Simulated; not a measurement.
# Geometry relaxation of MnCl2 (part 1 of 2)

MnCl2 (R-3m, 3 atoms in the cell), computed with DFT PBE+D3(BJ), scalar-relativistic, plane waves, PAW, spin-polarised.

The structure derives from an entry of the Crystallography Open Database. Figures and captions count atoms from 1; the log counts them from 0 in places.

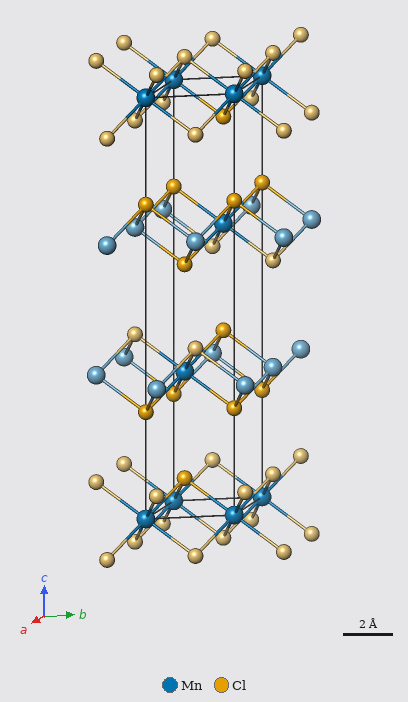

Figure 1. The input geometry (ball-and-stick view of the cell 3 times as large as that of the calculation, set on its symmetry axes, seen slightly off an axis; neighbours outside the cell are drawn fainter). Near neighbours in the crystal (not all of them lie inside the picture): Mn has 6 Cl at 2.55 Å; Cl has 3 Mn at 2.55 Å.

**Input file**
```yaml
crystal:
  lattice:
    - [1.8484110581, 1.067180622, 5.876685877]
    - [-1.8484110581, 1.067180622, 5.876685877]
    - [0.0, -2.134361244, 5.876685877]
  atoms:
    - { symbol: Mn, position: [0.0, 0.0, 0.0], spin: 4.8 }
    - { symbol: Cl, position: [0.2537277993, 0.2537277993, 0.2537277993], spin: 0.13 }
    - { symbol: Cl, position: [0.7462722007, 0.7462722007, 0.7462722007], spin: 0.13 }
basis:
  ecutwfc: 420
kpoints:
  mp_grid: { grid: [9, 9, 9] }
hamiltonian:
  xc: pbe
  dispersion: d3bj
scf:
  occupations: { method: gaussian, width: 0.02 }
output:
  forces: true
  stress: true
  eigenvalues: true
  populations: true
  write_density: true
  write_potential: true
  elf: true
  volumetric_format: npy
magnetization:
  spin_polarized: true
relax:
  adjacent_minimum: "off"
  f_tol: 0.01
  max_steps: 30
  cell: { stress_tol: 0.1, fix: [volume] }
```

Launched with:
```bash
dft run input.yaml --threads 2 --pin off --max-ram 5120MiB --backend cpu --events-out ev --progress --plain --runs-dir out
```

**Log**
```
basis.fft_grid_basis auto: the FFT boxes are laid along the combinations [[1, -1, 0], [0, 1, 0], [0, -1, 1]] of the cell's own vectors, 3.697, 6.252 and 3.697 Å long. The dense box has 25×45×25 points. Along the cell's own vectors, as sized, it would have 45×45×45, 3.24 times as many. Of the 12 symmetry operations that the crystal satisfies within crystal.symmetry.tolerance (time reversal apart; of a slab, those that keep its plane) the dense box along the cell's own vectors carries 12, and the one as laid loses 8 of those. basis.fft_grid_basis: typed keeps the cell's own vectors: state it where this run's energies or levels are differenced outside the engine with another run's, or held beside a run that keeps those vectors. Those combinations have planes normal to reciprocal vector 3, as the cell's own vectors have. Each planar average written beside output.write_density, output.write_potential has a row for each plane of the box: 25. The volumetric files lie along those combinations, not along the cell's own vectors: a cube or XSF file states them, and fields.json those of NumPy files.
Engine: dft, x86_64-unknown-linux-gnu
Pseudopotentials: kind: paw
Pseudopotential: Mn, paw, valence charge 15, recommended cutoff 420 eV (normal), Mn.paw
Pseudopotential: Cl, paw, valence charge 7, recommended cutoff 420 eV (normal), Cl.paw
Functional definition: PBE
  parameter kappa = 0.804
  parameter beta = 0.06672455060314922
  exchange = pbe_x(kappa = kappa, mu = beta*pi^2/3)
  correlation = pbe_c(beta = beta)
Crystal: 3 atoms, lattice volume = 69.554 Å³
Basis set: ecut = 420 eV, 1381 PW (Γ), FFT grids on a1−a2, a2, −a2+a3, exchange–correlation on 50×90×50 points (8 copies of the dense FFT grid, shifted against one another)
Bands: 22, of which v1, the nominal top of the filled ones, is band 15 counted from 1 (14 counted from 0)
Symmetry: 12 space group operations
Space group: R-3m (ITA 166), of the structure as read, at distance tolerance 4.1e-5 Å
Magnetic group: BNS 166.97 (UNI 1327), of the structure as read, at distance tolerance 4.1e-5 Å
k-points: 85 of 729
Non-local potential: Mn, projectors of the file, l = 0: 3, l = 1: 2, l = 2: 3, l = 3: 1
Non-local potential: Cl, projectors of the file, l = 0: 2, l = 1: 2, l = 2: 2
PAW form: soft (Blöchl's): semilocal exchange-correlation on the pseudo side does not see the compensation charge
PAW one-centre angular grid: Mn, 590 points (default); XC on 64 Gauss nodes
PAW one-centre angular grid: Cl, 110 points (default); XC on 64 Gauss nodes
Initial density: superposition of atomic densities (chi_scale 0.1, normalization cell, long waves kept (reshape's long-wave potential 0.22 eV rms))
Starting moments: Σ|m| = 5.06 μB on 3 of 3 sites
Initial wavefunctions: pseudopotential atomic-orbital guess
Functional: x = pbe(κ = 0.804, μ = 0.2195149727645171), c = pbe(β = 0.06672455060314922)
SCF iter   1: F=—  HF=-6065.165851 eV  |F-HF|=—  |Δ(HF+E_count)|=         —  Δρ=7.90e-2 (↑7.90e-2 ↓7.66e-2)  dr2=2.17e1  dr2_m=9.87e-2  M=5.000 μB ∫|m|=5.000 μB  β_m=0.30  ethr=3.10e-3  ⟨swp⟩=6.2  Hψ=17398  notcnv=0
Mixer restart at iter 1: flushing history
preconditioner: auto → none  [insulator: Δε(μ)=0.073 eV  Ē_g=10.655 eV  σ=0.020 eV  W_gap=0.99  n_scr=16 (ndim 8)  ℏωp=20.4 eV  f_vac=0.061  D(μ)=0.04/eV (n_scr^D=0)  ε∞_Penn≈4.7]
SCF iter   2: F=—  HF=-6060.975207 eV  |F-HF|=—  |Δ(HF+E_count)|=    4.19e0  Δρ=1.19e-2 (↑1.17e-2 ↓1.19e-2)  dr2=2.22e-1  dr2_m=4.79e-3  M=5.000 μB ∫|m|=5.000 μB  β_m=0.29  ethr=3.10e-3  ⟨swp⟩=4.0  Hψ=10408  notcnv=0  defer=339
SCF iter   3: F=—  HF=-6061.255755 eV  |F-HF|=—  |Δ(HF+E_count)|=         —  Δρ=7.58e-3 (↑6.20e-3 ↓7.58e-3)  dr2=5.75e-2  dr2_m=6.89e-3  M=5.000 μB ∫|m|=5.000 μB  β_m=0.29  ethr=7.67e-4  ⟨swp⟩=2.9  Hψ=7121  notcnv=0  defer=340
Mixer restart at iter 3: flushing history
SCF iter   4: F=—  HF=-6061.471064 eV  |F-HF|=—  |Δ(HF+E_count)|=   2.15e-1  Δρ=5.60e-3 (↑4.66e-3 ↓5.60e-3)  dr2=3.02e-2  dr2_m=5.61e-3  M=5.000 μB ∫|m|=5.000 μB  β_m=0.59  ethr=1.98e-4  ⟨swp⟩=2.8  Hψ=6538  notcnv=0  defer=340
SCF iter   5: F=—  HF=-6061.757725 eV  |F-HF|=—  |Δ(HF+E_count)|=   2.87e-1  Δρ=2.07e-3 (↑6.79e-4 ↓2.07e-3)  dr2=5.80e-3  dr2_m=5.15e-4  M=5.000 μB ∫|m|=5.000 μB  β_m=0.68  ethr=1.04e-4  ⟨swp⟩=2.5  Hψ=6941  notcnv=0  defer=340
SCF iter   6: F=—  HF=-6061.768470 eV  |F-HF|=—  |Δ(HF+E_count)|=   1.07e-2  Δρ=1.87e-3 (↑1.87e-3 ↓4.94e-4)  dr2=3.33e-3  dr2_m=4.68e-4  M=5.000 μB ∫|m|=5.000 μB  β_m=0.60  ethr=2.00e-5  ⟨swp⟩=3.0  Hψ=7672  notcnv=0  defer=340
SCF iter   7: F=—  HF=-6061.767574 eV  |F-HF|=—  |Δ(HF+E_count)|=   8.96e-4  Δρ=8.09e-4 (↑8.09e-4 ↓1.63e-4)  dr2=4.74e-4  dr2_m=9.37e-5  M=5.000 μB ∫|m|=5.000 μB  β_m=0.63  ethr=1.15e-5  ⟨swp⟩=2.2  Hψ=5397  notcnv=0  defer=340
SCF iter   8: F=—  HF=-6061.767436 eV  |F-HF|=—  |Δ(HF+E_count)|=   1.38e-4  Δρ=1.78e-4 (↑1.78e-4 ↓5.23e-5)  dr2=4.24e-5  dr2_m=3.37e-6  M=5.000 μB ∫|m|=5.000 μB  β_m=0.69  ethr=1.64e-6  ⟨swp⟩=2.4  Hψ=6040  notcnv=0  defer=340
SCF iter   9: F=—  HF=-6061.767417 eV  |F-HF|=—  |Δ(HF+E_count)|=   1.89e-5  Δρ=3.48e-5 (↑3.48e-5 ↓1.54e-5)  dr2=1.61e-6  dr2_m=8.64e-8  M=5.000 μB ∫|m|=5.000 μB  β_m=0.64  ethr=1.46e-7  ⟨swp⟩=2.3  Hψ=5162  notcnv=0  defer=340
SCF iter  10: F=—  HF=-6061.767417 eV  |F-HF|=—  |Δ(HF+E_count)|=   1.11e-7  Δρ=4.64e-6 (↑4.50e-6 ↓4.64e-6)  dr2=1.04e-7  dr2_m=1.78e-9  M=5.000 μB ∫|m|=5.000 μB  β_m=0.62  ethr=5.55e-9  ⟨swp⟩=2.1  Hψ=5501  notcnv=0  defer=340
SCF iter  11: F=—  HF=-6061.767417 eV  |F-HF|=—  |Δ(HF+E_count)|=   9.82e-8  Δρ=8.73e-7 (↑8.73e-7 ↓6.89e-7)  dr2=1.60e-10  dr2_m=3.36e-10  M=5.000 μB ∫|m|=5.000 μB  β_m=0.81  ethr=3.57e-10  ⟨swp⟩=2.0  Hψ=5147  notcnv=0  defer=340
SCF iter  12: F=-6061.767417 eV  HF=-6061.767417 eV  |F-HF|=1.82e-12  |Δ(HF+E_count)|=   1.13e-9  Δρ=1.91e-7 (↑1.84e-7 ↓1.91e-7)  dr2=2.97e-11  dr2_m=1.89e-11  M=5.000 μB ∫|m|=5.000 μB  ethr=1.00e-12  ⟨swp⟩=10.2  Hψ=25054  notcnv=0
SCF 1 converged in 12 iterations: F = -6061.767417 eV  dr2 = 2.97e-11
  greatest PAW one-centre occupation: 1.004 electrons in one spin orbital (limit 2), on the Mn atom at site 0 (counted from 0), in its partial waves of l = 1
relax step   1: F+E_penalty+E_count = -6061.76741718 eV  Δ(F+E_penalty+E_count) = +0.000e0 eV  max|allowed force component| = 1.788e-1 eV/Å  Δτ_max = 0.0000 Å  P = -1.429 GPa  Ω = 69.554 Å³  fix = [volume]  reactions: volume -1.429 GPa  (12 SCF iters, accepted)
Basis set: ecut = 420 eV, 1375 PW (Γ), FFT grids on a1−a2, a2, −a2+a3, exchange–correlation on 50×90×50 points (8 copies of the dense FFT grid, shifted against one another)
Initial density: handed on by an earlier stage of this run
Starting moments: Σ|m| = 5.06 μB on 3 of 3 sites; this step starts from the density that it was given
Initial wavefunctions: those handed on with the density
iter 1 solved again at ethr=5.97e-6 eV; its pass at ethr=3.10e-3 eV (dr2=1.73e-3 eV) is discarded
SCF iter   1: F=—  HF=-6061.771678 eV  |F-HF|=—  |Δ(HF+E_count)|=         —  Δρ=8.70e-4 (↑8.18e-4 ↓8.70e-4)  dr2=1.77e-3  dr2_m=6.61e-5  M=5.000 μB ∫|m|=5.000 μB  β_m=0.65  ethr=5.97e-6  ⟨swp⟩=2.1  Hψ=21615  notcnv=0
preconditioner: auto → none  [insulator: Δε(μ)=1.665 eV  Ē_g=11.203 eV  σ=0.020 eV  W_gap=1.00  n_scr=16 (ndim 8)  ℏωp=20.4 eV  f_vac=0.118  D(μ)=0.00/eV (n_scr^D=0)  ε∞_Penn≈4.3]
SCF iter   2: F=—  HF=-6061.772326 eV  |F-HF|=—  |Δ(HF+E_count)|=   6.48e-4  Δρ=4.64e-4 (↑3.61e-4 ↓4.64e-4)  dr2=9.04e-4  dr2_m=1.00e-5  M=5.000 μB ∫|m|=5.000 μB  β_m=0.38  ethr=5.97e-6  ⟨swp⟩=2.1  Hψ=6492  notcnv=0
SCF iter   3: F=—  HF=-6061.772229 eV  |F-HF|=—  |Δ(HF+E_count)|=   9.71e-5  Δρ=2.98e-4 (↑2.35e-4 ↓2.98e-4)  dr2=5.50e-5  dr2_m=1.86e-5  M=5.000 μB ∫|m|=5.000 μB  β_m=0.52  ethr=3.12e-6  ⟨swp⟩=2.0  Hψ=6189  notcnv=0
SCF iter   4: F=—  HF=-6061.772532 eV  |F-HF|=—  |Δ(HF+E_count)|=   3.03e-4  Δρ=1.20e-4 (↑5.11e-5 ↓1.20e-4)  dr2=7.58e-6  dr2_m=3.39e-6  M=5.000 μB ∫|m|=5.000 μB  β_m=0.58  ethr=1.90e-7  ⟨swp⟩=2.4  Hψ=5443  notcnv=0
SCF iter   5: F=—  HF=-6061.772578 eV  |F-HF|=—  |Δ(HF+E_count)|=   4.59e-5  Δρ=6.33e-5 (↑6.33e-5 ↓4.65e-5)  dr2=6.15e-7  dr2_m=1.74e-6  M=5.000 μB ∫|m|=5.000 μB  β_m=0.67  ethr=2.61e-8  ⟨swp⟩=2.0  Hψ=5955  notcnv=0
SCF iter   6: F=—  HF=-6061.772584 eV  |F-HF|=—  |Δ(HF+E_count)|=   5.54e-6  Δρ=1.59e-5 (↑1.01e-5 ↓1.59e-5)  dr2=1.81e-7  dr2_m=5.08e-8  M=5.000 μB ∫|m|=5.000 μB  β_m=0.68  ethr=2.12e-9  ⟨swp⟩=2.1  Hψ=5964  notcnv=0
SCF iter   7: F=-6061.772584 eV  HF=-6061.772584 eV  |F-HF|=1.06e-8  |Δ(HF+E_count)|=   1.78e-7  Δρ=5.22e-6 (↑5.22e-6 ↓3.69e-6)  dr2=2.83e-8  dr2_m=2.85e-9  M=5.000 μB ∫|m|=5.000 μB  ethr=6.23e-10  ⟨swp⟩=5.8  Hψ=21136  notcnv=0
SCF 2 converged in 7 iterations: F = -6061.772584 eV  dr2 = 2.83e-8
relax step   2: F+E_penalty+E_count = -6061.77258385 eV  Δ(F+E_penalty+E_count) = -5.167e-3 eV  max|allowed force component| = 5.327e-2 eV/Å  Δτ_max = 0.0356 Å  P = -0.396 GPa  Ω = 69.554 Å³  energy of the carried Pulay correction = +3.382e-18 eV  fix = [volume]  reactions: volume -0.396 GPa  (7 SCF iters, dr2 threshold 3.00e-7 eV, accepted)
iter 1 solved again at ethr=2.90e-7 eV; its pass at ethr=3.10e-3 eV (dr2=8.42e-5 eV) is discarded
SCF iter   1: F=—  HF=-6061.773311 eV  |F-HF|=—  |Δ(HF+E_count)|=         —  Δρ=2.27e-4 (↑1.79e-4 ↓2.27e-4)  dr2=8.92e-5  dr2_m=5.72e-6  M=5.000 μB ∫|m|=5.000 μB  β_m=0.65  ethr=2.90e-7  ⟨swp⟩=3.2  Hψ=21739  notcnv=0
preconditioner: auto → none  [insulator: Δε(μ)=1.665 eV  Ē_g=11.203 eV  σ=0.020 eV  W_gap=1.00  n_scr=16 (ndim 8)  ℏωp=20.4 eV  f_vac=0.116  D(μ)=0.00/eV (n_scr^D=0)  ε∞_Penn≈4.3]
SCF iter   2: F=—  HF=-6061.773350 eV  |F-HF|=—  |Δ(HF+E_count)|=   3.89e-5  Δρ=9.78e-5 (↑9.37e-5 ↓9.78e-5)  dr2=4.45e-5  dr2_m=9.85e-7  M=5.000 μB ∫|m|=5.000 μB  β_m=0.38  ethr=2.90e-7  ⟨swp⟩=2.0  Hψ=5185  notcnv=0
SCF iter   3: F=—  HF=-6061.773341 eV  |F-HF|=—  |Δ(HF+E_count)|=   8.91e-6  Δρ=7.25e-5 (↑5.59e-5 ↓7.25e-5)  dr2=3.00e-6  dr2_m=1.05e-6  M=5.000 μB ∫|m|=5.000 μB  β_m=0.53  ethr=1.54e-7  ⟨swp⟩=2.0  Hψ=5041  notcnv=0
SCF iter   4: F=—  HF=-6061.773352 eV  |F-HF|=—  |Δ(HF+E_count)|=   1.05e-5  Δρ=1.92e-5 (↑1.52e-5 ↓1.92e-5)  dr2=3.02e-7  dr2_m=7.91e-8  M=5.000 μB ∫|m|=5.000 μB  β_m=0.51  ethr=1.04e-8  ⟨swp⟩=2.3  Hψ=6153  notcnv=0
SCF iter   5: F=—  HF=-6061.773353 eV  |F-HF|=—  |Δ(HF+E_count)|=   7.65e-7  Δρ=7.74e-6 (↑7.74e-6 ↓7.33e-6)  dr2=1.81e-8  dr2_m=2.68e-8  M=5.000 μB ∫|m|=5.000 μB  β_m=0.64  ethr=1.04e-9  ⟨swp⟩=2.0  Hψ=5971  notcnv=0
SCF iter   6: F=-6061.773353 eV  HF=-6061.773353 eV  |F-HF|=5.05e-9  |Δ(HF+E_count)|=   1.51e-7  Δρ=3.82e-6 (↑1.57e-6 ↓3.82e-6)  dr2=9.67e-9  dr2_m=3.78e-9  M=5.000 μB ∫|m|=5.000 μB  ethr=6.25e-11  ⟨swp⟩=5.0  Hψ=19827  notcnv=0
SCF 3 converged in 6 iterations: F = -6061.773353 eV  dr2 = 9.67e-9
relax step   3: F+E_penalty+E_count = -6061.77335269 eV  Δ(F+E_penalty+E_count) = -7.688e-4 eV  max|allowed force component| = 4.833e-3 eV/Å  Δτ_max = 0.0056 Å  P = -0.537 GPa  Ω = 69.554 Å³  energy of the carried Pulay correction = -1.691e-18 eV  fix = [volume]  reactions: volume -0.537 GPa  (6 SCF iters, dr2 threshold 2.02e-7 eV, accepted)
iter 1 solved again at ethr=1.18e-7 eV; its pass at ethr=3.10e-3 eV (dr2=3.41e-5 eV) is discarded
SCF iter   1: F=—  HF=-6061.773498 eV  |F-HF|=—  |Δ(HF+E_count)|=         —  Δρ=1.62e-4 (↑1.06e-4 ↓1.62e-4)  dr2=1.51e-5  dr2_m=4.47e-6  M=5.000 μB ∫|m|=5.000 μB  β_m=0.65  ethr=1.18e-7  ⟨swp⟩=3.0  Hψ=22535  notcnv=0
preconditioner: auto → none  [insulator: Δε(μ)=1.659 eV  Ē_g=11.205 eV  σ=0.020 eV  W_gap=1.00  n_scr=16 (ndim 8)  ℏωp=20.4 eV  f_vac=0.116  D(μ)=0.00/eV (n_scr^D=0)  ε∞_Penn≈4.3]
SCF iter   2: F=—  HF=-6061.773519 eV  |F-HF|=—  |Δ(HF+E_count)|=   2.12e-5  Δρ=5.56e-5 (↑4.57e-5 ↓5.56e-5)  dr2=2.89e-6  dr2_m=8.52e-7  M=5.000 μB ∫|m|=5.000 μB  β_m=0.54  ethr=5.20e-8  ⟨swp⟩=2.1  Hψ=5214  notcnv=0
SCF iter   3: F=—  HF=-6061.773522 eV  |F-HF|=—  |Δ(HF+E_count)|=   3.10e-6  Δρ=3.08e-5 (↑2.21e-5 ↓3.08e-5)  dr2=8.72e-7  dr2_m=2.57e-7  M=5.000 μB ∫|m|=5.000 μB  β_m=0.55  ethr=9.98e-9  ⟨swp⟩=2.0  Hψ=5184  notcnv=0
SCF iter   4: F=—  HF=-6061.773524 eV  |F-HF|=—  |Δ(HF+E_count)|=   1.56e-6  Δρ=1.13e-5 (↑1.13e-5 ↓7.38e-6)  dr2=2.54e-8  dr2_m=4.14e-8  M=5.000 μB ∫|m|=5.000 μB  β_m=0.64  ethr=3.01e-9  ⟨swp⟩=2.0  Hψ=5529  notcnv=0
SCF iter   5: F=—  HF=-6061.773524 eV  |F-HF|=—  |Δ(HF+E_count)|=   1.08e-7  Δρ=7.17e-6 (↑3.47e-6 ↓7.17e-6)  dr2=6.30e-8  dr2_m=6.49e-9  M=5.000 μB ∫|m|=5.000 μB  β_m=0.63  ethr=8.76e-11  ⟨swp⟩=2.0  Hψ=6204  notcnv=0
SCF iter   6: F=-6061.773524 eV  HF=-6061.773524 eV  |F-HF|=2.23e-10  |Δ(HF+E_count)|=   8.25e-9  Δρ=1.32e-6 (↑1.27e-6 ↓1.32e-6)  dr2=4.93e-10  dr2_m=9.59e-10  M=5.000 μB ∫|m|=5.000 μB  ethr=8.76e-11  ⟨swp⟩=5.7  Hψ=20239  notcnv=0
SCF 4 converged in 6 iterations: F = -6061.773524 eV  dr2 = 4.93e-10
relax step   4: F+E_penalty+E_count = -6061.77352363 eV  Δ(F+E_penalty+E_count) = -1.709e-4 eV  max|allowed force component| = 3.809e-3 eV/Å  Δτ_max = 0.0002 Å  P = -0.506 GPa  Ω = 69.554 Å³  fix = [volume]  reactions: volume -0.506 GPa  (6 SCF iters, dr2 threshold 4.33e-8 eV, accepted)
Initial wavefunctions: pseudopotential atomic-orbital guess (no wavefunctions were taken with the density)
iter 1 solved again at ethr=1.15e-7 eV; its pass at ethr=3.10e-3 eV (dr2=3.34e-5 eV) is discarded
```

The PBE+D3(BJ) fixed-volume relaxation behind this (3 atoms in its input) took 60 s of wall time on 2 threads (processor not recorded). The program was a development build.
